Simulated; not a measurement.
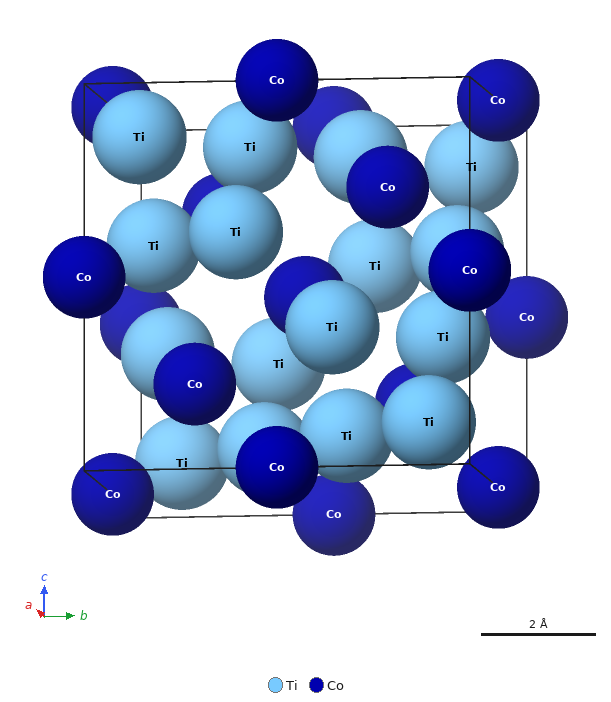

Fig. 1: The structure as given in the input (spheres-only view of the cell 4 times as large as that of the calculation, set on its symmetry axes, seen at an oblique angle). An atom can appear more than once, as a periodic image.

Geometry relaxation of Ti2Co (part 1 of 3)

- system: Ti2Co (Fd-3m, 6 atoms in the cell)
- method: DFT LDA, scalar-relativistic, plane waves, PAW, spin-polarised

The structure derives from an entry of the Crystallography Open Database. It belongs to a series of runs on one base structure; here: cell and atoms relaxed tightly for response. Figures and captions count atoms from 1; the log counts them from 0 in places.

The input
```yaml
crystal:
  lattice:
    - [0.0, 3.4329733569, 3.4329733569]
    - [3.4329733569, 0.0, 3.4329733569]
    - [3.4329733569, 3.4329733569, 0.0]
  atoms:
    - { symbol: Ti, position: [0.125, 0.125, 0.125] }
    - { symbol: Ti, position: [0.625, 0.125, 0.125] }
    - { symbol: Ti, position: [0.125, 0.125, 0.625] }
    - { symbol: Ti, position: [0.125, 0.625, 0.125] }
    - { symbol: Co, position: [0.5, 0.5, 0.5], spin: 0.65 }
    - { symbol: Co, position: [0.75, 0.75, 0.75], spin: 0.65 }
basis:
  ecutwfc: 420
kpoints:
  mp_grid: { grid: [12, 12, 12] }
hamiltonian:
  xc: lda
scf:
  occupations: { method: gaussian, width: 0.2 }
output:
  forces: true
  stress: true
  eigenvalues: true
  populations: true
  write_density: true
  write_potential: true
  elf: true
  volumetric_format: npy
magnetization:
  spin_polarized: true
relax:
  adjacent_minimum: "off"
  f_tol: 0.001
  max_steps: 60
  cell: { stress_tol: 0.01 }
```

Command:
```bash
dft run input.yaml --threads 4 --pin off --max-ram 12288MiB --backend cpu --events-out ev --progress --plain --runs-dir out
```

Output
```
Engine: dft, x86_64-unknown-linux-gnu
Pseudopotentials: kind: paw
Pseudopotential: Ti, paw, valence charge 12, recommended cutoff 420 eV (normal), Ti.paw
Pseudopotential: Co, paw, valence charge 17, recommended cutoff 420 eV (normal), Co.paw
Functional definition: SPW92
  exchange = slater_x
  correlation = pw_c
Crystal: 6 atoms, lattice volume = 80.917 Å³
Basis set: ecut = 420 eV, 1591 PW (Γ)
Bands: 50, of which v1, the nominal top of the filled ones, is band 41 counted from 1 (40 counted from 0)
Symmetry: 48 space group operations
Space group: Fd-3m (ITA 227), of the structure as read, at distance tolerance 4.3e-5 Å
Magnetic group: BNS 227.128 (UNI 1630), of the structure as read, at distance tolerance 4.3e-5 Å
k-points: 72 of 1728
Non-local potential: Ti, projectors of the file, l = 0: 3, l = 1: 2, l = 2: 3, l = 3: 1
Non-local potential: Co, projectors of the file, l = 0: 3, l = 1: 2, l = 2: 3, l = 3: 1
PAW form: soft (Blöchl's): semilocal exchange-correlation on the pseudo side does not see the compensation charge
PAW frozen core: Ti, regenerated for the run's functional, and the local potential with it (the file was generated under x = pbe(κ = 0.804, μ = 0.2195149727645171), c = pbe(β = 0.06672455060314922))
PAW frozen core: Co, regenerated for the run's functional, and the local potential with it (the file was generated under x = pbe(κ = 0.804, μ = 0.2195149727645171), c = pbe(β = 0.06672455060314922))
PAW one-centre angular grid: Ti, 590 points (default); XC on 64 Gauss nodes
PAW one-centre angular grid: Co, 590 points (default); XC on 64 Gauss nodes
Initial density: superposition of atomic densities (chi_scale 0.1, normalization cell)
Starting moments: Σ|m| = 1.3 μB on 2 of 6 sites
Initial wavefunctions: pseudopotential atomic-orbital guess
Functional: x = slater, c = lda
SCF iter   1: F=—  HF=-19926.982109 eV  |F-HF|=—  |Δ(HF+E_count)|=         —  Δρ=8.64e-2 (↑6.44e-2 ↓8.64e-2)  dr2=1.77e1  dr2_m=1.05e-1  M=1.477 μB ∫|m|=1.645 μB  β_m=0.30  ethr=3.10e-3  ⟨swp⟩=4.4  Hψ=23010  notcnv=0
Mixer restart at iter 1: flushing history
preconditioner: auto → Kerker (q_TF=auto, 2.734 Å⁻¹)  [metal: Δε(μ)=0.002 eV  Ē_g=3.285 eV  σ=0.200 eV  W_gap=0.00  n_scr=26 (ndim 8)  ℏωp=24.1 eV  f_vac=0.000  D(μ)=10.32/eV (n_scr^D=168)]
spin=Collinear: Kerker preconditioning applied to the charge; magnetization (m = ρ↑ − ρ↓) channel mixes plain (no charge-response kernel on spin).
SCF iter   2: F=—  HF=-19923.403336 eV  |F-HF|=—  |Δ(HF+E_count)|=    3.58e0  Δρ=2.49e-2 (↑2.49e-2 ↓2.01e-2)  dr2=1.62e0  dr2_m=9.14e-2  M=1.453 μB ∫|m|=1.705 μB  β_m=0.31  ethr=3.10e-3  ⟨swp⟩=2.5  Hψ=15435  notcnv=0  defer=255
SCF iter   3: F=—  HF=-19923.493761 eV  |F-HF|=—  |Δ(HF+E_count)|=   9.04e-2  Δρ=1.91e-2 (↑1.91e-2 ↓1.34e-2)  dr2=7.30e-1  dr2_m=4.79e-2  M=1.444 μB ∫|m|=1.747 μB  β_m=0.57  ethr=1.98e-3  ⟨swp⟩=2.1  Hψ=9298  notcnv=0  defer=249
SCF iter   4: F=—  HF=-19924.221488 eV  |F-HF|=—  |Δ(HF+E_count)|=   7.28e-1  Δρ=1.75e-2 (↑1.75e-2 ↓1.71e-2)  dr2=8.16e-1  dr2_m=9.66e-4  M=1.359 μB ∫|m|=1.787 μB  β_m=0.79  ethr=8.90e-4  ⟨swp⟩=2.2  Hψ=12556  notcnv=0  defer=248
SCF iter   5: F=—  HF=-19924.505975 eV  |F-HF|=—  |Δ(HF+E_count)|=   2.84e-1  Δρ=2.86e-3 (↑2.86e-3 ↓1.85e-3)  dr2=8.28e-3  dr2_m=1.79e-3  M=1.282 μB ∫|m|=1.718 μB  β_m=0.89  ethr=8.90e-4  ⟨swp⟩=2.0  Hψ=11477  notcnv=0  defer=235
SCF iter   6: F=—  HF=-19924.510478 eV  |F-HF|=—  |Δ(HF+E_count)|=         —  Δρ=7.92e-3 (↑4.71e-3 ↓7.92e-3)  dr2=1.05e-2  dr2_m=2.93e-2  M=1.146 μB ∫|m|=1.538 μB  β_m=0.89  ethr=1.01e-5  ⟨swp⟩=2.0  Hψ=13537  notcnv=0  defer=232
Mixer restart at iter 6: flushing history
SCF iter   7: F=—  HF=-19924.512277 eV  |F-HF|=—  |Δ(HF+E_count)|=   1.80e-3  Δρ=6.97e-3 (↑6.97e-3 ↓1.48e-3)  dr2=1.35e-2  dr2_m=1.22e-2  M=1.086 μB ∫|m|=1.443 μB  β_m=0.95  ethr=1.01e-5  ⟨swp⟩=2.0  Hψ=13362  notcnv=0  defer=231
SCF iter   8: F=—  HF=-19924.515431 eV  |F-HF|=—  |Δ(HF+E_count)|=   3.15e-3  Δρ=8.12e-3 (↑3.03e-3 ↓8.12e-3)  dr2=6.45e-2  dr2_m=5.05e-3  M=1.051 μB ∫|m|=1.380 μB  β_m=0.41  ethr=1.01e-5  ⟨swp⟩=2.1  Hψ=14102  notcnv=0  defer=232  recentre
SCF iter   9: F=—  HF=-19924.509848 eV  |F-HF|=—  |Δ(HF+E_count)|=   5.58e-3  Δρ=2.56e-3 (↑2.56e-3 ↓8.19e-4)  dr2=1.53e-3  dr2_m=2.04e-3  M=1.054 μB ∫|m|=1.375 μB  β_m=0.67  ethr=1.01e-5  ⟨swp⟩=2.0  Hψ=14296  notcnv=0  defer=231
SCF iter  10: F=—  HF=-19924.509852 eV  |F-HF|=—  |Δ(HF+E_count)|=   4.14e-6  Δρ=7.85e-4 (↑7.85e-4 ↓3.06e-4)  dr2=8.74e-4  dr2_m=4.48e-5  M=1.018 μB ∫|m|=1.309 μB  β_m=0.80  ethr=1.87e-6  ⟨swp⟩=2.0  Hψ=10120  notcnv=0  defer=230
SCF iter  11: F=—  HF=-19924.509892 eV  |F-HF|=—  |Δ(HF+E_count)|=   4.01e-5  Δρ=1.48e-4 (↑6.05e-5 ↓1.48e-4)  dr2=1.04e-5  dr2_m=2.74e-6  M=1.009 μB ∫|m|=1.287 μB  β_m=0.90  ethr=1.07e-6  ⟨swp⟩=2.0  Hψ=9394  notcnv=0  defer=230
SCF iter  12: F=—  HF=-19924.509916 eV  |F-HF|=—  |Δ(HF+E_count)|=   2.39e-5  Δρ=1.98e-4 (↑1.01e-4 ↓1.98e-4)  dr2=4.64e-6  dr2_m=1.62e-5  M=1.006 μB ∫|m|=1.283 μB  β_m=0.90  ethr=1.27e-8  ⟨swp⟩=2.0  Hψ=13256  notcnv=0  defer=230
SCF iter  13: F=—  HF=-19924.509917 eV  |F-HF|=—  |Δ(HF+E_count)|=   5.34e-7  Δρ=2.67e-5 (↑2.49e-5 ↓2.67e-5)  dr2=1.79e-6  dr2_m=2.19e-8  M=1.001 μB ∫|m|=1.274 μB  β_m=0.95  ethr=5.66e-9  ⟨swp⟩=2.0  Hψ=12180  notcnv=0  defer=230
SCF iter  14: F=—  HF=-19924.509917 eV  |F-HF|=—  |Δ(HF+E_count)|=   6.48e-8  Δρ=5.61e-6 (↑5.61e-6 ↓3.71e-6)  dr2=3.03e-8  dr2_m=1.10e-8  M=1.001 μB ∫|m|=1.273 μB  β_m=0.98  ethr=2.18e-9  ⟨swp⟩=2.0  Hψ=9280  notcnv=0  defer=230
SCF iter  15: F=—  HF=-19924.509917 eV  |F-HF|=—  |Δ(HF+E_count)|=   6.28e-9  Δρ=6.15e-6 (↑1.20e-6 ↓6.15e-6)  dr2=3.71e-8  dr2_m=5.05e-9  M=1.001 μB ∫|m|=1.274 μB  β_m=0.99  ethr=3.69e-11  ⟨swp⟩=2.0  Hψ=9439  notcnv=0  defer=230
SCF iter  16: F=—  HF=-19924.509917 eV  |F-HF|=—  |Δ(HF+E_count)|=   1.16e-9  Δρ=1.17e-6 (↑6.84e-7 ↓1.17e-6)  dr2=2.25e-9  dr2_m=1.55e-10  M=1.001 μB ∫|m|=1.274 μB  β_m=0.99  ethr=3.69e-11  ⟨swp⟩=2.0  Hψ=9473  notcnv=0  defer=230
SCF iter  17: F=-19924.509917 eV  HF=-19924.509917 eV  |F-HF|=4.29e-9  |Δ(HF+E_count)|=  3.78e-10  Δρ=1.72e-6 (↑7.94e-7 ↓1.72e-6)  dr2=4.69e-9  dr2_m=2.02e-10  M=1.002 μB ∫|m|=1.274 μB  ethr=2.74e-12  ⟨swp⟩=9.9  Hψ=34005  notcnv=0
SCF 1 converged in 17 iterations: F = -19924.509917 eV  dr2 = 4.69e-9
  greatest PAW one-centre occupation: 1.001 electrons in one spin orbital (limit 2), on the Co atom at site 5 (counted from 0), in its partial waves of l = 1
relax step   1: F+E_penalty+E_count = -19924.50991668 eV  Δ(F+E_penalty+E_count) = +0.000e0 eV  max|allowed force component| = 5.590e-18 eV/Å  Δτ_max = 0.0000 Å  P = +0.165 GPa  Ω = 80.917 Å³  (17 SCF iters, dr2 threshold 1.00e-7 eV, accepted)
Crystal: 6 atoms, lattice volume = 80.990 Å³
Initial density: handed on by an earlier stage of this run
Starting moments: Σ|m| = 1.3 μB on 2 of 6 sites; this step starts from the density that it was given
Initial wavefunctions: those handed on with the density
iter 1 solved again at ethr=3.90e-8 eV; its pass at ethr=3.10e-3 eV (dr2=3.20e-5 eV) is discarded
SCF iter   1: F=—  HF=-19924.509921 eV  |F-HF|=—  |Δ(HF+E_count)|=         —  Δρ=2.34e-4 (↑2.34e-4 ↓2.83e-5)  dr2=4.09e-5  dr2_m=9.83e-6  M=1.004 μB ∫|m|=1.277 μB  β_m=0.65  ethr=3.90e-8  ⟨swp⟩=2.1  Hψ=31260  notcnv=0
preconditioner: auto → Kerker (q_TF=auto, 2.144 Å⁻¹)  [metal: Δε(μ)=0.007 eV  Ē_g=3.215 eV  σ=0.200 eV  W_gap=0.02  n_scr=14 (ndim 8)  ℏωp=24.1 eV  f_vac=0.000  D(μ)=10.06/eV (n_scr^D=136)]
spin=Collinear: Kerker preconditioning applied to the charge; magnetization (m = ρ↑ − ρ↓) channel mixes plain (no charge-response kernel on spin).
SCF iter   2: F=—  HF=-19924.509912 eV  |F-HF|=—  |Δ(HF+E_count)|=   9.15e-6  Δρ=1.21e-4 (↑1.21e-4 ↓9.31e-5)  dr2=1.48e-5  dr2_m=1.73e-7  M=1.003 μB ∫|m|=1.276 μB  β_m=0.37  ethr=3.90e-8  ⟨swp⟩=2.0  Hψ=13321  notcnv=0
SCF iter   3: F=—  HF=-19924.509912 eV  |F-HF|=—  |Δ(HF+E_count)|=   1.50e-7  Δρ=5.69e-5 (↑5.11e-5 ↓5.69e-5)  dr2=7.37e-7  dr2_m=2.02e-6  M=1.004 μB ∫|m|=1.277 μB  β_m=0.69  ethr=1.80e-8  ⟨swp⟩=2.0  Hψ=13231  notcnv=0
SCF iter   4: F=—  HF=-19924.509913 eV  |F-HF|=—  |Δ(HF+E_count)|=   9.70e-7  Δρ=6.40e-5 (↑6.40e-5 ↓6.36e-5)  dr2=5.06e-8  dr2_m=3.01e-6  M=1.005 μB ∫|m|=1.279 μB  β_m=0.69  ethr=8.98e-10  ⟨swp⟩=2.0  Hψ=13245  notcnv=0
SCF iter   5: F=—  HF=-19924.509915 eV  |F-HF|=—  |Δ(HF+E_count)|=   1.66e-6  Δρ=8.52e-5 (↑8.52e-5 ↓5.70e-5)  dr2=5.91e-7  dr2_m=3.66e-6  M=1.007 μB ∫|m|=1.281 μB  β_m=0.07  ethr=6.17e-11  ⟨swp⟩=2.7  Hψ=14683  notcnv=0
SCF iter   6: F=—  HF=-19924.509914 eV  |F-HF|=—  |Δ(HF+E_count)|=   4.49e-7  Δρ=4.82e-5 (↑4.06e-5 ↓4.82e-5)  dr2=5.77e-8  dr2_m=1.44e-6  M=1.007 μB ∫|m|=1.281 μB  β_m=0.36  ethr=6.17e-11  ⟨swp⟩=3.0  Hψ=14270  notcnv=0
SCF iter   7: F=—  HF=-19924.509914 eV  |F-HF|=—  |Δ(HF+E_count)|=   2.21e-7  Δρ=2.23e-5 (↑2.23e-5 ↓1.82e-5)  dr2=1.00e-7  dr2_m=2.95e-7  M=1.009 μB ∫|m|=1.284 μB  β_m=0.80  ethr=6.17e-11  ⟨swp⟩=2.6  Hψ=14107  notcnv=0
SCF iter   8: F=—  HF=-19924.509914 eV  |F-HF|=—  |Δ(HF+E_count)|=   2.33e-7  Δρ=8.57e-6 (↑2.27e-6 ↓8.57e-6)  dr2=8.91e-8  dr2_m=1.02e-8  M=1.011 μB ∫|m|=1.287 μB  β_m=0.90  ethr=6.17e-11  ⟨swp⟩=2.5  Hψ=14628  notcnv=0
SCF iter   9: F=—  HF=-19924.509914 eV  |F-HF|=—  |Δ(HF+E_count)|=   2.00e-7  Δρ=5.72e-6 (↑1.10e-6 ↓5.72e-6)  dr2=2.70e-8  dr2_m=6.61e-9  M=1.010 μB ∫|m|=1.286 μB  β_m=0.95  ethr=6.17e-11  ⟨swp⟩=2.1  Hψ=11533  notcnv=0
SCF iter  10: F=-19924.509914 eV  HF=-19924.509914 eV  |F-HF|=4.38e-8  |Δ(HF+E_count)|=   5.20e-8  Δρ=5.33e-6 (↑2.34e-6 ↓5.33e-6)  dr2=4.84e-8  dr2_m=1.92e-9  M=1.010 μB ∫|m|=1.286 μB  ethr=3.29e-11  ⟨swp⟩=5.4  Hψ=40340  notcnv=0
SCF 2 converged in 10 iterations: F = -19924.509914 eV  dr2 = 4.84e-8
relax step   2: F+E_penalty+E_count = -19924.50991433 eV  Δ(F+E_penalty+E_count) = +2.345e-6 eV  max|allowed force component| = 5.860e-17 eV/Å  Δτ_max = 0.0000 Å  P = +0.045 GPa  Ω = 80.990 Å³  energy of the carried Pulay correction = -4.975e-5 eV  (10 SCF iters, dr2 threshold 6.81e-8 eV, accepted)
Crystal: 6 atoms, lattice volume = 81.017 Å³
iter 1 solved again at ethr=5.44e-9 eV; its pass at ethr=3.10e-3 eV (dr2=4.46e-6 eV) is discarded
SCF iter   1: F=—  HF=-19924.509900 eV  |F-HF|=—  |Δ(HF+E_count)|=         —  Δρ=8.81e-5 (↑8.81e-5 ↓1.03e-5)  dr2=5.71e-6  dr2_m=1.42e-6  M=1.011 μB ∫|m|=1.287 μB  β_m=0.65  ethr=5.44e-9  ⟨swp⟩=2.2  Hψ=31197  notcnv=0
preconditioner: auto → Kerker (q_TF=auto, 2.144 Å⁻¹)  [metal: Δε(μ)=0.007 eV  Ē_g=3.214 eV  σ=0.200 eV  W_gap=0.02  n_scr=14 (ndim 8)  ℏωp=24.1 eV  f_vac=0.000  D(μ)=10.06/eV (n_scr^D=136)]
spin=Collinear: Kerker preconditioning applied to the charge; magnetization (m = ρ↑ − ρ↓) channel mixes plain (no charge-response kernel on spin).
SCF iter   2: F=—  HF=-19924.509899 eV  |F-HF|=—  |Δ(HF+E_count)|=   1.25e-6  Δρ=4.54e-5 (↑4.54e-5 ↓3.54e-5)  dr2=2.11e-6  dr2_m=2.23e-8  M=1.010 μB ∫|m|=1.286 μB  β_m=0.37  ethr=5.44e-9  ⟨swp⟩=2.0  Hψ=13321  notcnv=0
SCF iter   3: F=—  HF=-19924.509899 eV  |F-HF|=—  |Δ(HF+E_count)|=   7.57e-9  Δρ=2.00e-5 (↑1.86e-5 ↓2.00e-5)  dr2=1.09e-7  dr2_m=2.57e-7  M=1.011 μB ∫|m|=1.287 μB  β_m=0.67  ethr=2.58e-9  ⟨swp⟩=2.0  Hψ=13229  notcnv=0
SCF iter   4: F=—  HF=-19924.509899 eV  |F-HF|=—  |Δ(HF+E_count)|=   1.03e-7  Δρ=2.33e-5 (↑2.10e-5 ↓2.33e-5)  dr2=1.16e-8  dr2_m=3.63e-7  M=1.011 μB ∫|m|=1.288 μB  β_m=0.67  ethr=1.32e-10  ⟨swp⟩=2.0  Hψ=13235  notcnv=0
SCF iter   5: F=—  HF=-19924.509899 eV  |F-HF|=—  |Δ(HF+E_count)|=   1.51e-7  Δρ=2.86e-5 (↑2.86e-5 ↓2.31e-5)  dr2=3.07e-8  dr2_m=4.92e-7  M=1.012 μB ∫|m|=1.288 μB  β_m=0.84  ethr=1.41e-11  ⟨swp⟩=2.3  Hψ=13487  notcnv=0
SCF iter   6: F=—  HF=-19924.509900 eV  |F-HF|=—  |Δ(HF+E_count)|=   6.49e-8  Δρ=2.88e-5 (↑2.88e-5 ↓1.71e-5)  dr2=5.69e-8  dr2_m=3.85e-7  M=1.012 μB ∫|m|=1.288 μB  β_m=0.64  ethr=1.41e-11  ⟨swp⟩=2.1  Hψ=13387  notcnv=0
SCF iter   7: F=—  HF=-19924.509900 eV  |F-HF|=—  |Δ(HF+E_count)|=   1.27e-8  Δρ=2.88e-6 (↑2.88e-6 ↓1.22e-6)  dr2=1.67e-8  dr2_m=1.80e-9  M=1.013 μB ∫|m|=1.290 μB  β_m=0.89  ethr=1.41e-11  ⟨swp⟩=3.0  Hψ=15412  notcnv=0
SCF iter   8: F=—  HF=-19924.509900 eV  |F-HF|=—  |Δ(HF+E_count)|=   1.23e-8  Δρ=3.24e-6 (↑1.08e-6 ↓3.24e-6)  dr2=5.67e-9  dr2_m=3.29e-9  M=1.013 μB ∫|m|=1.290 μB  β_m=0.94  ethr=1.41e-11  ⟨swp⟩=2.1  Hψ=13288  notcnv=0
SCF iter   9: F=—  HF=-19924.509900 eV  |F-HF|=—  |Δ(HF+E_count)|=   1.18e-8  Δρ=1.36e-6 (↑2.87e-7 ↓1.36e-6)  dr2=1.52e-9  dr2_m=3.63e-10  M=1.013 μB ∫|m|=1.290 μB  β_m=0.97  ethr=6.92e-12  ⟨swp⟩=2.0  Hψ=11331  notcnv=0
SCF iter  10: F=—  HF=-19924.509900 eV  |F-HF|=—  |Δ(HF+E_count)|=   2.34e-9  Δρ=3.50e-7 (↑7.12e-8 ↓3.50e-7)  dr2=6.45e-11  dr2_m=2.52e-11  M=1.013 μB ∫|m|=1.290 μB  β_m=0.88  ethr=1.86e-12  ⟨swp⟩=2.2  Hψ=11662  notcnv=0
SCF iter  11: F=-19924.509900 eV  HF=-19924.509900 eV  |F-HF|=1.84e-9  |Δ(HF+E_count)|=  1.56e-10  Δρ=1.09e-6 (↑4.59e-7 ↓1.09e-6)  dr2=2.02e-9  dr2_m=7.67e-11  M=1.013 μB ∫|m|=1.290 μB  ethr=1.00e-12  ⟨swp⟩=4.1  Hψ=32727  notcnv=0
SCF 3 converged in 11 iterations: F = -19924.509900 eV  dr2 = 2.02e-9
relax step   3: F+E_penalty+E_count = -19924.50989951 eV  Δ(F+E_penalty+E_count) = +1.482e-5 eV  max|allowed force component| = 5.647e-17 eV/Å  Δτ_max = 0.0000 Å  P = -0.001 GPa  Ω = 81.017 Å³  energy of the carried Pulay correction = -6.821e-5 eV  (11 SCF iters, dr2 threshold 4.99e-9 eV, accepted)
Initial wavefunctions: pseudopotential atomic-orbital guess (no wavefunctions were taken with the density)
iter 1 solved again at ethr=9.22e-8 eV; its pass at ethr=3.10e-3 eV (dr2=7.56e-5 eV) is discarded
```

Cost: the LDA cell relaxation behind this (6 atoms in its input) took 79 s (wall time) on 4 threads of virtual AMD Turin (Zen 5), with a peak memory of 0.8 GiB. The host was shared, so the time is rough. The program was a development build.
